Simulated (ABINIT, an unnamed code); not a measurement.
# LiF (P6_3mc): G0W0 with ABINIT, start to end, part 3 of 3

Wanted: ground state, empty states, screening and self-energy for LiF (P6_3mc).

ABINIT 10.8.3.22 (patched build); LDA and many-body steps on it, plane waves. Known limits of the many-body steps: not at the basis limit; coarse k mesh.

So far. Step 3 (Bands along the symmetry lines): The gap is 7.629 eV, as in the run before at this level. Step 4 (Empty states on the mesh, 3×3×2 mesh, 33 bands): On this mesh the gap is 7.629 eV.

## 5. Screening, 3×3×2 mesh, 29 bands, screening to 98 eV

The RPA dielectric matrix is built and inverted for each q.

This step: RPA screening on LDA, plane waves, norm-conserving pseudopotentials.

File run.abi:

```
acell 3*1.0 Angstrom
rprim 
  3.060939817494 -0.000000000024 0.000000000000
  -1.530469908727 2.650851641417 0.000000000000
  0.000000000000 0.000000000000 4.807324570000
ntypat 2
znucl 3 9
natom 4
typat 1 1 2 2
xred 
  0.333333333333 0.666666666667 0.381154260000
  0.666666666667 0.333333333333 0.881154260000
  0.333333333333 0.666666666667 0.993843740000
  0.666666666667 0.333333333333 0.493843740000
pp_dirpath "pseudos"
pseudos "Li.upf, F.upf"
ecut 36
ngkpt 3 3 2
nshiftk 1
shiftk 0 0 0
kptopt 1
chksymbreak 0
istwfk *1
occopt 1
irdwfk 1
optdriver 3
nband 29
ecuteps 3.6
inclvkb 2
awtr 1
symchi 1
indata_prefix "in"
outdata_prefix "out"
tmpdata_prefix "tmp"
```

Command:

```console
> abinit run.abi > log
```

Numbers of over 12 decimals in the logs are rounded to 6 here.

The log of the run:

```text
.Version 10.8.3.22 of ABINIT. v10.8.2 released Aug 2026.

 Symmetries : space group P6_3 m c (#186); Bravais hP (primitive hexag.)
[... echo of the input left out ...]
== DATASET  1 ==================================================================
-   mpi_nproc: 1, omp_nthreads: -1 (-1 if OMP is not activated)

--- !DatasetInfo
iteration_state: {dtset: 1, }
dimensions: {natom: 4, nkpt: 6, mband: 29, nsppol: 1, nspinor: 1, nspden: 1, mpw: 2730, }
cutoff_energies: {ecut:  36.0, pawecutdg:  -1.0, }
electrons: {nelect:   2.00000000E+01, charge:   0.00000000E+00, occopt:   1.00000000E+00, tsmear:   1.00000000E-02, }

 SCREENING: Calculation of the susceptibility and dielectric matrices

 Based on a program developped by R.W. Godby, V. Olevano, G. Onida, and L. Reining.
 Incorporated in ABINIT by V. Olevano, G.-M. Rignanese, and M. Torrent.
.Using double precision arithmetic ; gwpc =  8

[... cell and pseudopotentials left out ...]
--------------------------------------------------------------------------------

 ==== K-mesh for the wavefunctions ====
 Number of points in the irreducible wedge :     6
[... list of points left out ...]
 Together with 12 symmetry operations and time-reversal symmetry
 yields    18 points in the full Brillouin Zone.

 ==== Q-mesh for the screening function ====
 Number of points in the irreducible wedge :     6
[... list of points left out ...]
 Together with 12 symmetry operations and time-reversal symmetry
 yields    18 points in the full Brillouin Zone.

 setmesh: FFT mesh size selected  =    18x   18x   36
          total number of points  =        11664

 vcoul_init : cutoff-mode = AUXILIARY_FUNCTION
 q-points for optical limit:   1
     1)      0.000010    0.000020    0.000030

- screening: taking advantage of time-reversal symmetry
- Maximum band index for partially occupied states nbvw = 10
- Remaining bands to be divided among processors   nbcw = 19
- Number of bands treated by each node ~19

 Number of electrons calculated from density =   20.0000; Expected =   20.0000
 average of density, n =  0.075978
 r_s =    1.4647
 omega_plasma =   26.5889 [eV]

 calculating chi0 at frequencies [eV] :
  1    0.000000E+00    0.000000E+00
  2    0.000000E+00    2.658891E+01

--------------------------------------------------------------------------------
  q-point number  1        q = ( 0.000000, 0.000000, 0.000000) [r.l.u.]
--------------------------------------------------------------------------------
[... chi0 elements left out ...]
 For q-point:  0.000010 0.000020 0.000030
  dielectric constant =   1.8447
  dielectric constant without local fields =   1.9110

  Average fulfillment of the sum rule on Im[epsilon] for q-point    1 :     26.01  [%]
[... wings left out ...]
  q-point number  2        q = ( 0.333333, 0.000000, 0.000000) [r.l.u.]
--------------------------------------------------------------------------------
[... chi0 elements left out ...]
  Average fulfillment of the sum rule on Im[epsilon] for q-point    2 :     34.07  [%]

 [... 4 further q-points ...]
```

Numbers from this step:

```
ε∞ with local fields, on this mesh, along the program's q direction : 1.845
the same without local fields                                       : 1.911
plasma frequency                                                    : 26.59 eV
plane waves in the screening matrix                                 : 97
```

Local fields lower ε∞ by 3 %. On a Γ-centred mesh this coarse the value itself is usually too large, while a short band sum pulls it down.

## 6. Self-energy, 3×3×2 mesh, 29 bands, screening to 98 eV

The self-energy is evaluated for the states that the input lists, and the levels follow from it, in one-shot runs by the linearised quasiparticle equation.

This step: G0W0 on LDA, plane waves, norm-conserving pseudopotentials.

run.abi: that of step 5 with these lines changed.

```diff
@@ -25,8 +25,15 @@
 irdwfk 1
-optdriver 3
+optdriver 4
 nband 29
+gwcalctyp 0
+ecutsigx 36
+symsigma 1
+nkptgw 1
+kptgw 
+  0.0000000000 0.0000000000 0.0000000000
+bdgw 
+  8 12
 ecuteps 3.6
-inclvkb 2
-awtr 1
-symchi 1
+irdscr 1
+ppmodel 1
 indata_prefix "in"
```

Command:

```console
> abinit run.abi > log
```

The log of the run:

```text
.Version 10.8.3.22 of ABINIT. v10.8.2 released Aug 2026.

 Symmetries : space group P6_3 m c (#186); Bravais hP (primitive hexag.)
[... echo of the input left out ...]
== DATASET  1 ==================================================================
-   mpi_nproc: 1, omp_nthreads: -1 (-1 if OMP is not activated)

--- !DatasetInfo
iteration_state: {dtset: 1, }
dimensions: {natom: 4, nkpt: 6, mband: 29, nsppol: 1, nspinor: 1, nspden: 1, mpw: 2730, }
cutoff_energies: {ecut:  36.0, pawecutdg:  -1.0, }
electrons: {nelect:   2.00000000E+01, charge:   0.00000000E+00, occopt:   1.00000000E+00, tsmear:   1.00000000E-02, }

 SIGMA: Calculation of the GW corrections

 Based on a program developped by R.W. Godby, V. Olevano, G. Onida, and L. Reining.
 Incorporated in ABINIT by V. Olevano, G.-M. Rignanese, and M. Torrent.
.Using double precision arithmetic ; gwpc =  8

[... cell and pseudopotentials left out ...]
--------------------------------------------------------------------------------

 ==== K-mesh for the wavefunctions ====
 Number of points in the irreducible wedge :     6
[... list of points left out ...]
 Together with 12 symmetry operations and time-reversal symmetry
 yields    18 points in the full Brillouin Zone.

 ==== Q-mesh for screening function ====
 Number of points in the irreducible wedge :     6
[... list of points left out ...]
 Together with 12 symmetry operations and time-reversal symmetry
 yields    18 points in the full Brillouin Zone.

 vcoul_init : cutoff-mode = AUXILIARY_FUNCTION
 q-points for optical limit:   1
     1)      0.000010    0.000020    0.000030
 setmesh: FFT mesh size selected  =    27x   27x   50
          total number of points  =        36450

 Number of electrons calculated from density =   20.0000; Expected =   20.0000
 average of density, n =  0.075978
 r_s =    1.4647
 omega_plasma =   26.5889 [eV]

 === KS Band Gaps ===
  >>>> For spin  1
   Minimum direct gap =   7.6288 [eV], located at k-point      :   0.0000  0.0000  0.0000
   Fundamental gap    =   7.6288 [eV], Top of valence bands at :   0.0000  0.0000  0.0000
                                       Bottom of conduction at :   0.0000  0.0000  0.0000
 SIGMA fundamental parameters:
 PLASMON POLE MODEL  1
 number of plane-waves for SigmaX                 2719
 number of plane-waves for SigmaC and W             97
 number of plane-waves for wavefunctions          2719
 number of bands                                    29
 number of independent spin polarizations            1
 number of spinorial components                      1
 number of k-points in IBZ                           6
 number of q-points in IBZ                           6
 number of symmetry operations                      12
 number of k-points in BZ                           18
 number of q-points in BZ                           18
 number of frequencies for dSigma/dE                 9
 frequency step for dSigma/dE [eV]                0.25
 number of omega for Sigma on real axis              0
 max omega for Sigma on real axis  [eV]           0.00
 zcut for avoiding poles [eV]                     0.10

 EPSILON^-1 parameters (SCR file):
 dimension of the eps^-1 matrix on file             97
 dimension of the eps^-1 matrix used                97
 number of plane-waves for wavefunctions          2719
 number of bands                                    29
 number of q-points in IBZ                           6
 number of frequencies                               2
 number of real frequencies                          1
 number of imag frequencies                          1

 matrix elements of self-energy operator (all in [eV])

 Perturbative Calculation

--- !SelfEnergy_ee
iteration_state: {dtset: 1, }
kpoint     : [   0.000,    0.000,    0.000, ]
spin       : 1
KS_gap     :    7.629
QP_gap     :   12.324
Delta_QP_KS:    4.696
data: !SigmaeeData |
     Band     E0 <VxcDFT>   SigX SigC(E0)      Z dSigC/dE  Sig(E)    E-E0       E
        8  -2.904 -22.386 -30.091   4.753   0.826  -0.211 -24.823  -2.438  -5.341
        9  -2.904 -22.386 -30.091   4.753   0.826  -0.211 -24.823  -2.438  -5.341
       10  -2.751 -22.530 -30.170   4.819   0.825  -0.212 -24.857  -2.327  -5.078
       11   4.878  -9.847  -4.920  -2.297   0.901  -0.110  -7.479   2.368   7.246
       12   9.090 -12.247  -6.707  -2.132   0.886  -0.129  -9.229   3.018  12.108

== END DATASET(S) ==============================================================
================================================================================

 -outvars: echo values of variables after computation  --------
           etotal      0.0000000000E+00
            nband          29
             nkpt           6
          spgroup         186
 [... the other variables as echoed above ...]

 Calculation completed.
```

Numbers from this step:

```yaml
g0w0_gap_on_the_points_computed: 12.32 eV
starting_gap_on_the_mesh: 7.629 eV
k_of_the_valence_top: 0, 0, 0
k_of_the_conduction_bottom: 0, 0, 0
z_at_the_valence_top: 0.825
z_at_the_conduction_bottom: 0.901
least_direct_g0w0_gap_on_the_computed_points: 12.32 eV
```

The gap on the mesh goes from 7.63 eV to 12.32 eV, a correction of +4.70 eV.

Limits: finite bands, cutoff and mesh; coarse k mesh. v1 is the top filled band, c1 the lowest empty one. The levels before and after the correction (eV, zero at the valence-band top of each column):

```tsv
	conduction bottom	valence top
Kohn-Sham	7.63	0.00
G0W0	12.32	0.00
```

```tsv
	level	energy (eV)
Kohn-Sham	Γ v3-v2	-0.153
Kohn-Sham	Γ v1	0.000
Kohn-Sham	Γ c1	7.629
Kohn-Sham	Γ c2	11.841
G0W0	Γ v3-v2	-0.263
G0W0	Γ v1	0.000
G0W0	Γ c1	12.324
G0W0	Γ c2	17.186
```

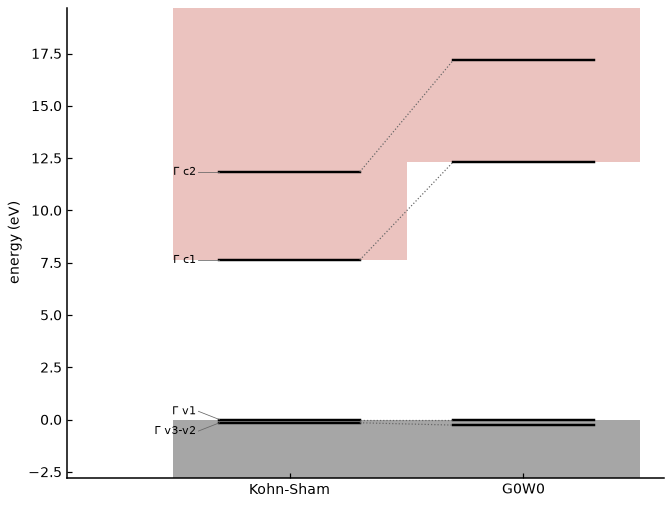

Levels before and after the correction. Shaded: valence and conduction bands.

## 8. Summary of results

```yaml
lda_gap: 7.63 eV, direct
g0w0_gap_on_the_mesh: 12.32 eV
gw_settings: 3×3×2 mesh, 29 bands, screening to 98 eV, Godby-Needs plasmon pole
known_limits: not at the basis limit; coarse k mesh
```

What this shows: G0W0 moves the gap on the mesh from 7.63 eV to 12.32 eV (+4.70 eV), with Z of 0.82 and 0.90 at the edges. Local fields lower the RPA ε∞ on this mesh from 1.91 to 1.84; a Γ-centred mesh this coarse tends to raise both, most where the direct gap is narrow, while a short band sum lowers them. Only 1 of the mesh's irreducible points was corrected, so a valley elsewhere could overtake. The dearest step here is «bands along the symmetry lines». Bands and cutoff are finite, so the gap is not at the basis limit. The miss can reach some tenths of an eV and take either sign; the mesh is an error of its own. In the G0W0 run levels were corrected at 1 k point alone, so a gap called «on the mesh» is the least over those, and an edge elsewhere would be missed. The 3×3×2 mesh is coarse for this cell, which bears on the long-range parts of exchange and screening.

[Paths, hosts, dates, memory and timing lines, banners, echoed tables and standing remarks are left out of the program output.]

[Logs are printed without paths, hosts, clocks, repeated set-up lines and the standing remarks that a program may print on its own settings, such as how far it seeks lower states.]

[Runs of the session that timed out or met a known fault of the program may be left out.]

[Hosts, paths, dates, database ids (printed as entryN), source tags and the programs' standing remarks are cut or masked in the printed files.]

[G0W0 gaps are taken among the corrected bands and points alone; a level outside them can change the order at an edge.]

[Where the unnamed code stands beside ABINIT at settings called matched, ABINIT's density can come from a denser mesh and the files from another edition; pairs whose starting gaps differed by over 0.03 eV were left out, so agreement reads better than it is.]
